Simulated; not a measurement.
Geometry relaxation, with input and output: CH₇ClOSi (part 1 of 2)

- system: CH₇ClOSi
- method: RKS PBE0-D4/def2-TZVP

The geometry is a transition state displaced along its imaginary mode. The reaction was set up to form Si1–O7 and Cl2–H6 and to break Si1–Cl2 and H6–O7 (atoms counted from 1 in the order of the input); sticks are drawn by distance alone. Figures and captions count atoms from 1; the log counts them from 0 in places.

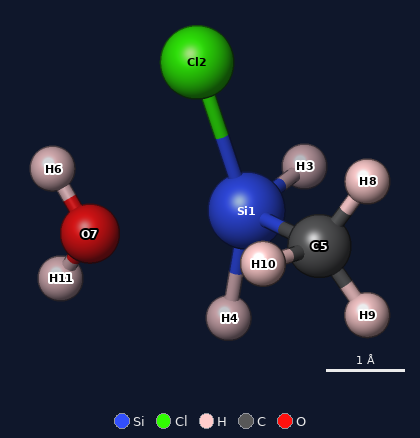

**Figure 1.** The structure as given in the input (ball-and-stick view, seen at a tilt; atoms are numbered from 1 in the order of the input).

The input:
```yaml
crystal:
  periodic: [false, false, false]
  atoms:
    - {symbol: Si, position_ang: [-0.157981, -0.100979, -0.570827]}
    - {symbol: Cl, position_ang: [1.923776, 0.272529, -0.830886]}
    - {symbol: H, position_ang: [-0.336495, -0.511220, -2.000795]}
    - {symbol: H, position_ang: [-1.606407, 0.328260, -0.318666]}
    - {symbol: C, position_ang: [0.020075, -1.428010, 0.735608]}
    - {symbol: H, position_ang: [0.777010, 2.265150, -0.175265]}
    - {symbol: O, position_ang: [-0.033080, 1.825527, 0.131591]}
    - {symbol: H, position_ang: [0.809526, -2.148058, 0.470569]}
    - {symbol: H, position_ang: [-0.933061, -1.951064, 0.906577]}
    - {symbol: H, position_ang: [0.310749, -0.938976, 1.673816]}
    - {symbol: H, position_ang: [-0.774113, 2.386940, -0.021722]}
basis:
  gaussian: {orbitals: def2-TZVP}
hamiltonian: {xc: pbe0, dispersion: d4}
relax: {f_tol: 0.005, max_steps: 200}
```

Run on 4 threads of Arm Neoverse V1, 23 GiB of memory available, shared host.

Launched with:
```bash
dft run in.yaml --threads 4 --pin off --events-out ev --progress --plain --max-ram 9574MiB
```

Log:
```
Functional definition: PBE0
  name "PBE0"
  cite "Adamo & Barone, J. Chem. Phys. 110, 6158 (1999) doi:10.1063/1.478522"
  cite "Perdew, Burke & Ernzerhof, Phys. Rev. Lett. 77, 3865 (1996) doi:10.1103/PhysRevLett.77.3865"
  parent pbe
  parameter a = 0.25
  parameter kappa = 0.804
  parameter beta = 0.06672455060314922
  exchange = (1 - a)*pbe_x(kappa = kappa, mu = beta*pi^2/3) + a*exact_x
  correlation = pbe_c(beta = beta)
1175 factors; their error is unknown
mean field evaluation 1: about -23582.0776 eV, gradient 6.4e1 eV
mean field evaluation 2: about -23576.6891 eV, gradient 8.0e1 eV
mean field evaluation 4: about -23590.0458 eV, gradient 3.8e0 eV
mean field evaluation 8: about -23590.0763 eV, gradient 3.3e-2 eV
mean field evaluation 16: about -23590.1440 eV, gradient 5.3e-5 eV
mean field -23590.14404028 eV, -866.9218035063 hartree, gradient 5.3e-5 eV, S^2 0.000000; 0 other end points of the search recorded, 0 dependent functions left out
the calculation of the forces begins
reference -23590.14407069 eV, -866.9218046238 hartree; 26, 26 occupied and 152, 152 virtual orbitals, 1175 factors
relax step   1: F+E_penalty+E_count = -23590.33406813 eV  Δ(F+E_penalty+E_count) = +0.000e0 eV  max|allowed force component| = 1.372e0 eV/Å  Δτ_max = 0.0000 Å  (27 SCF iters, accepted)
these checks for a lower state are left out or cut short: starts, cluster_reference, orbital_swaps, neighbouring_geometries, increment
1175 factors; their error is unknown
mean field -23590.21051122 eV, -866.9242462682 hartree, gradient 1.7e-5 eV, S^2 0.000000; 0 other end points of the search recorded, 0 dependent functions left out
[... from here on the field's lines of each further geometry are left out, up to the last ...]
relax step   2: F+E_penalty+E_count = -23590.39955714 eV  Δ(F+E_penalty+E_count) = -6.549e-2 eV  max|allowed force component| = 4.999e-1 eV/Å  Δτ_max = 0.0713 Å  (30 SCF iters, accepted)
relax step   3: F+E_penalty+E_count = -23590.42458653 eV  Δ(F+E_penalty+E_count) = -2.503e-2 eV  max|allowed force component| = 4.338e-1 eV/Å  Δτ_max = 0.0788 Å  (31 SCF iters, accepted)
relax step   4: F+E_penalty+E_count = -23590.45522442 eV  Δ(F+E_penalty+E_count) = -3.064e-2 eV  max|allowed force component| = 4.855e-1 eV/Å  Δτ_max = 0.0794 Å  (30 SCF iters, accepted)
relax step   5: F+E_penalty+E_count = -23590.57022061 eV  Δ(F+E_penalty+E_count) = -1.150e-1 eV  max|allowed force component| = 8.557e-1 eV/Å  Δτ_max = 0.1953 Å  (30 SCF iters, accepted)
relax step   6: F+E_penalty+E_count = -23590.71087673 eV  Δ(F+E_penalty+E_count) = -1.407e-1 eV  max|allowed force component| = 1.222e0 eV/Å  Δτ_max = 0.1953 Å  (30 SCF iters, accepted)
relax step   7: F+E_penalty+E_count = -23590.84740314 eV  Δ(F+E_penalty+E_count) = -1.365e-1 eV  max|allowed force component| = 1.551e0 eV/Å  Δτ_max = 0.1996 Å  (30 SCF iters, accepted)
relax step   8: F+E_penalty+E_count = -23591.02695897 eV  Δ(F+E_penalty+E_count) = -1.796e-1 eV  max|allowed force component| = 1.164e0 eV/Å  Δτ_max = 0.1949 Å  (30 SCF iters, accepted)
relax step   9: F+E_penalty+E_count = -23591.21672843 eV  Δ(F+E_penalty+E_count) = -1.898e-1 eV  max|allowed force component| = 7.365e-1 eV/Å  Δτ_max = 0.1945 Å  (30 SCF iters, accepted)
relax step  10: F+E_penalty+E_count = -23591.29267667 eV  Δ(F+E_penalty+E_count) = -7.595e-2 eV  max|allowed force component| = 3.687e-1 eV/Å  Δτ_max = 0.1999 Å  (29 SCF iters, accepted)
relax step  11: F+E_penalty+E_count = -23591.24598956 eV  Δ(F+E_penalty+E_count) = +4.669e-2 eV  max|allowed force component| = 2.150e0 eV/Å  Δτ_max = 0.1920 Å  (36 SCF iters, rejected (line search))
relax step  12: F+E_penalty+E_count = -23591.31726450 eV  Δ(F+E_penalty+E_count) = -2.459e-2 eV  max|allowed force component| = 1.656e-1 eV/Å  Δτ_max = 0.0955 Å  (29 SCF iters, accepted)
relax step  13: F+E_penalty+E_count = -23591.32234371 eV  Δ(F+E_penalty+E_count) = -5.079e-3 eV  max|allowed force component| = 6.631e-1 eV/Å  Δτ_max = 0.0975 Å  (28 SCF iters, accepted)
relax step  14: F+E_penalty+E_count = -23591.33364127 eV  Δ(F+E_penalty+E_count) = -1.130e-2 eV  max|allowed force component| = 2.364e-1 eV/Å  Δτ_max = 0.1105 Å  (30 SCF iters, accepted)
relax step  15: F+E_penalty+E_count = -23591.33442027 eV  Δ(F+E_penalty+E_count) = -7.790e-4 eV  max|allowed force component| = 1.482e-1 eV/Å  Δτ_max = 0.0364 Å  (31 SCF iters, accepted)
relax step  16: F+E_penalty+E_count = -23591.33603262 eV  Δ(F+E_penalty+E_count) = -1.612e-3 eV  max|allowed force component| = 1.831e-1 eV/Å  Δτ_max = 0.0806 Å  (30 SCF iters, accepted)
relax step  17: F+E_penalty+E_count = -23591.33711558 eV  Δ(F+E_penalty+E_count) = -1.083e-3 eV  max|allowed force component| = 3.593e-2 eV/Å  Δτ_max = 0.0392 Å  (29 SCF iters, accepted)
relax step  18: F+E_penalty+E_count = -23591.33722129 eV  Δ(F+E_penalty+E_count) = -1.057e-4 eV  max|allowed force component| = 1.247e-1 eV/Å  Δτ_max = 0.0481 Å  (30 SCF iters, accepted)
relax step  19: F+E_penalty+E_count = -23591.33775136 eV  Δ(F+E_penalty+E_count) = -5.301e-4 eV  max|allowed force component| = 4.735e-2 eV/Å  Δτ_max = 0.0233 Å  (30 SCF iters, accepted)
relax step  20: F+E_penalty+E_count = -23591.33791053 eV  Δ(F+E_penalty+E_count) = -1.592e-4 eV  max|allowed force component| = 1.969e-2 eV/Å  Δτ_max = 0.0238 Å  (31 SCF iters, accepted)
relax step  21: F+E_penalty+E_count = -23591.33803740 eV  Δ(F+E_penalty+E_count) = -1.269e-4 eV  max|allowed force component| = 2.958e-2 eV/Å  Δτ_max = 0.0382 Å  (30 SCF iters, accepted)
relax step  22: F+E_penalty+E_count = -23591.33808439 eV  Δ(F+E_penalty+E_count) = -4.698e-5 eV  max|allowed force component| = 1.940e-2 eV/Å  Δτ_max = 0.0179 Å  (30 SCF iters, accepted)
relax step  23: F+E_penalty+E_count = -23591.33811005 eV  Δ(F+E_penalty+E_count) = -2.567e-5 eV  max|allowed force component| = 1.138e-2 eV/Å  Δτ_max = 0.0155 Å  (31 SCF iters, accepted)
relax step  24: F+E_penalty+E_count = -23591.33811956 eV  Δ(F+E_penalty+E_count) = -9.510e-6 eV  max|allowed force component| = 6.974e-3 eV/Å  Δτ_max = 0.0095 Å  (31 SCF iters, accepted)
relax step  25: F+E_penalty+E_count = -23591.33812824 eV  Δ(F+E_penalty+E_count) = -8.678e-6 eV  max|allowed force component| = 5.722e-3 eV/Å  Δτ_max = 0.0078 Å  (32 SCF iters, accepted)
the calculation of the forces begins
reference -23591.16385955 eV, -866.9592811732 hartree; 26, 26 occupied and 152, 152 virtual orbitals, 1175 factors
relax step  26: F+E_penalty+E_count = -23591.33813031 eV  Δ(F+E_penalty+E_count) = -2.066e-6 eV  max|allowed force component| = 2.576e-3 eV/Å  Δτ_max = 0.0027 Å  (32 SCF iters, accepted)
```

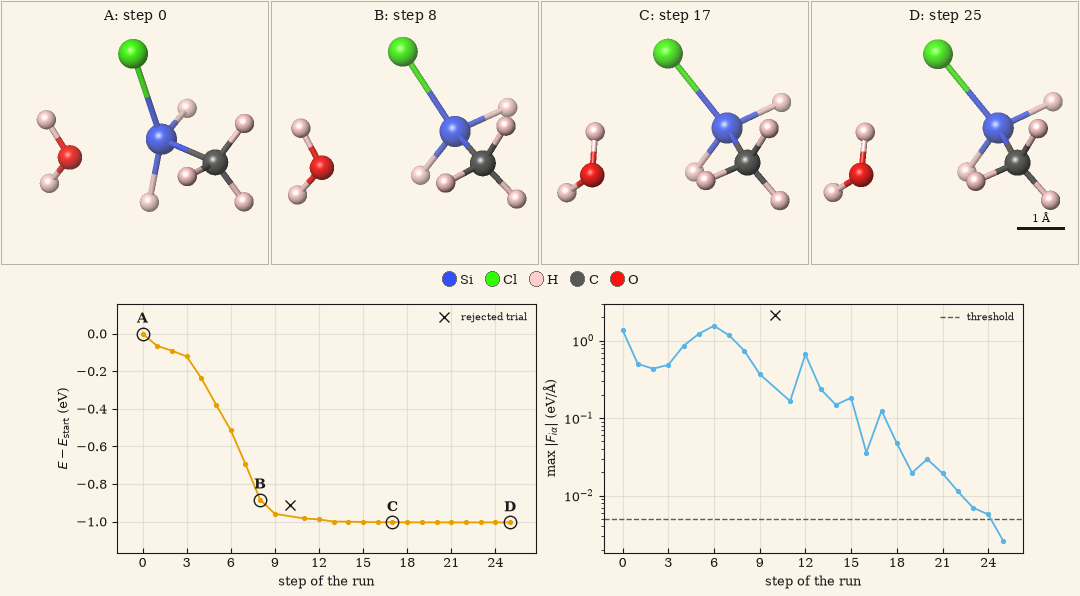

**Figure 2.** Frames of the relaxation (ball-and-stick view, seen at a tilt) above the curves, on which the letters mark them (the first geometry is step 0 here and step 1 in the log).

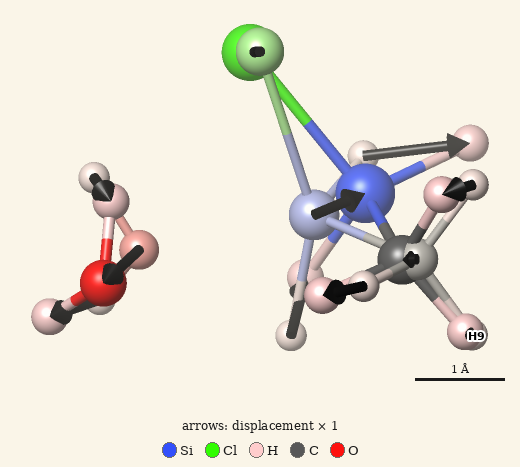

**Figure 3.** Start (faint) and end (solid) with the displacements as black arrows, at true length (ball-and-stick view, seen at a tilt). The two geometries are laid on each other by the best rigid fit. The energy falls by 1.004 eV in 25 geometry steps. The largest force component goes from 1.4 to 0.0026 eV/Å. The line search rejected the trial step at point 10 (counted from 0) and went back. The largest move after the best rigid fit is that of H3, 1.23 Å. By element the largest moves are H 1.23 Å, O 0.98 Å, Cl 0.96 Å, Si 0.73 Å, C 0.19 Å. Distances before and after: Si1–Cl2 2.131 → 2.080 Å, Si1–H4 1.532 → 1.482 Å, Si1–C5 1.871 → 1.851 Å, O7–H11 0.942 → 0.960 Å. Among the angles that change: Cl2–Si1–H4 153.5° → 106.6°, Cl2–Si1–C5 96.7° → 110.0°, Cl2–Si1–H3 92.7° → 105.5°. (Atoms are counted from 1 in the order of the input.)

```
1175 factors; their error is unknown
mean field -23591.16382782 eV, -866.9592800071 hartree, gradient 1.6e-5 eV, S^2 0.000000; 1 other end points of the search recorded, 0 dependent functions left out
the calculation of the forces begins
reference -23591.16385955 eV, -866.9592811732 hartree; 26, 26 occupied and 152, 152 virtual orbitals, 1175 factors
Total energy: -23591.33816204 eV, -866.9656866716 hartree
Atom 0 at    -0.220943    -0.637759    -1.055969 Å, force    -0.001515     0.000844     0.000129 eV/Å
Atom 1 at     1.423649     0.515141    -1.596076 Å, force     0.000237    -0.000786    -0.000375 eV/Å
Atom 2 at    -0.268481    -1.746427    -2.040718 Å, force     0.000713     0.000785     0.000121 eV/Å
Atom 3 at    -1.414710     0.223639    -1.226256 Å, force    -0.000060    -0.000388    -0.000176 eV/Å
Atom 4 at    -0.023087    -1.246185     0.681095 Å, force     0.000681    -0.002474    -0.000582 eV/Å
Atom 5 at     0.765026     2.025549     0.314482 Å, force     0.000494     0.001049    -0.000875 eV/Å
Atom 6 at     0.144992     2.130289     1.043906 Å, force    -0.002576     0.001701     0.000610 eV/Å
Atom 7 at     0.892522    -1.831273     0.787876 Å, force    -0.000447     0.000480     0.000548 eV/Å
Atom 8 at    -0.871915    -1.883093     0.946411 Å, force     0.000316     0.000394     0.000093 eV/Å
Atom 9 at     0.007831    -0.397197     1.366642 Å, force    -0.000107     0.000649     0.000138 eV/Å
Atom 10 at    -0.434885     2.847413     0.778608 Å, force     0.002265    -0.002255     0.000368 eV/Å
Dipole moment:    -0.236785    -0.027887    -0.064709 e Å
```

Trajectory as extended XYZ (Å, eV, eV/Å), 19 of the 26 frames kept, from step=1 to step=26:
```
11
Properties=species:S:1:pos:R:3:forces:R:3 step=1 energy=-23590.33407
Si   -0.1580   -0.1010   -0.5708   -1.1886  -0.5483  -0.0168
Cl    1.9238    0.2725   -0.8309    0.8217   0.2992  -0.1435
H    -0.3365   -0.5112   -2.0008    0.0264  -0.0587   0.1418
H    -1.6064    0.3283   -0.3187    0.1569  -0.0157  -0.0734
C     0.0201   -1.4280    0.7356   -0.0013  -0.2301  -0.0454
H     0.7770    2.2652   -0.1753   -0.0605  -0.1405   0.1560
O    -0.0331    1.8255    0.1316    1.3724  -0.1014   0.1537
H     0.8095   -2.1481    0.4706   -0.2529   0.2054   0.1184
H    -0.9331   -1.9511    0.9066    0.2465   0.1257  -0.0662
H     0.3107   -0.9390    1.6738   -0.0169  -0.0832  -0.0556
H    -0.7741    2.3869   -0.0217   -1.1038   0.5477  -0.1690
11
Properties=species:S:1:pos:R:3:forces:R:3 step=2 energy=-23590.39956
Si   -0.1749   -0.1122   -0.5728   -0.4999  -0.3329  -0.0846
Cl    1.9357    0.3334   -0.8661    0.3439  -0.0099  -0.1187
H    -0.3501   -0.5645   -1.9856    0.0725  -0.0604   0.0733
H    -1.6148    0.3277   -0.3401    0.1510   0.0907  -0.0116
C     0.0122   -1.4328    0.7367    0.1033   0.0336  -0.0020
H     0.8032    2.2813   -0.1530   -0.0209  -0.1337   0.0413
O    -0.0055    1.8321    0.1357    0.1421   0.2744   0.1517
H     0.8039   -2.1431    0.4831   -0.0751   0.0621   0.0151
H    -0.9309   -1.9637    0.8984    0.0489   0.0505  -0.0511
H     0.2925   -0.9484    1.6784   -0.0215  -0.0405  -0.0125
H    -0.7713    2.3904   -0.0148   -0.2443   0.0662  -0.0009
11
Properties=species:S:1:pos:R:3:forces:R:3 step=4 energy=-23590.45522
Si   -0.2079   -0.1499   -0.6144    0.4174  -0.1643  -0.1926
Cl    1.9350    0.3390   -0.9853   -0.4086   0.0238   0.0244
H    -0.3394   -0.7210   -1.9843   -0.0562  -0.0706   0.0448
H    -1.6082    0.3805   -0.4254    0.0980   0.0328  -0.0842
C     0.0135   -1.4107    0.7387   -0.0215   0.2346   0.0711
H     0.8199    2.2804   -0.0626   -0.0499   0.0249  -0.0478
O     0.0003    1.8452    0.2052   -0.4119   0.2721   0.1958
H     0.8194   -2.1029    0.5099    0.0761  -0.0624  -0.0724
H    -0.9164   -1.9604    0.8799   -0.1024  -0.0791   0.0271
H     0.2591   -0.9128    1.6807   -0.0265   0.0085  -0.0078
H    -0.7754    2.4127    0.0576    0.4855  -0.2203   0.0416
11
Properties=species:S:1:pos:R:3:forces:R:3 step=5 energy=-23590.57022
Si   -0.2270   -0.2103   -0.6845    0.8436  -0.3233  -0.4026
Cl    1.8835    0.3586   -1.1196   -0.8557   0.0314   0.0741
H    -0.3570   -0.9150   -1.9998   -0.0323  -0.0711   0.1835
H    -1.5963    0.3913   -0.5752    0.2224   0.2200  -0.0721
C     0.0144   -1.3791    0.7440   -0.1075   0.2108   0.0733
H     0.8484    2.2794    0.0543   -0.2145   0.0956  -0.0729
O     0.0150    1.8723    0.3212   -0.2901   0.0022   0.3213
H     0.8481   -2.0522    0.5489    0.0046  -0.0290  -0.0278
H    -0.9030   -1.9583    0.8729   -0.0084  -0.0711   0.0571
H     0.2156   -0.8409    1.6763   -0.0393  -0.0204  -0.1151
H    -0.7416    2.4542    0.1613    0.4772  -0.0453  -0.0190
```

Time and hardware: the PBE0-D4/def2-TZVP run behind this (11 atoms in its input) needed 78 s on 4 threads of Arm Neoverse V1. The machine was shared, so the time is rough. The program was a development build.
